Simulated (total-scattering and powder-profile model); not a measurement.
# Distances between atoms in InAgP₂S₆: the function G(r)

InAgP₂S₆ in the trigonal space group P3̄1c, with a = 6.182 Å and c = 12.957 Å. The reduced pair distribution function G(r) below was computed from this structure for X-rays, with data up to Q = 22 Å⁻¹.

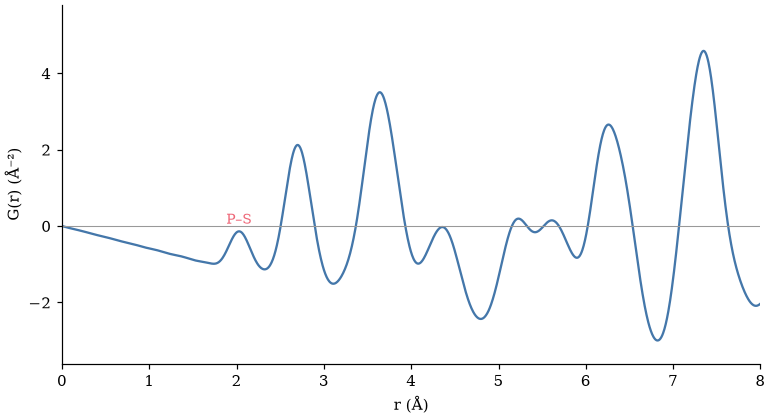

P–S pairs make the first peak, at 2.03 Å. In the structure P has three S neighbours at 2.03 Å. P–P pairs at 2.23 Å lie under the same peak or beside it. Next come In–S pairs at 2.65 Å. With X-rays a pair counts by the product of its electrons: In–In weighs 11 times as much as P–P. Below the first distance there are no pairs, so G(r) falls along −4πρ₀r, here with ρ₀ = 0.047 atoms/Å³; the ripples on that line and between the peaks come from the cut at Q = 22 Å⁻¹.
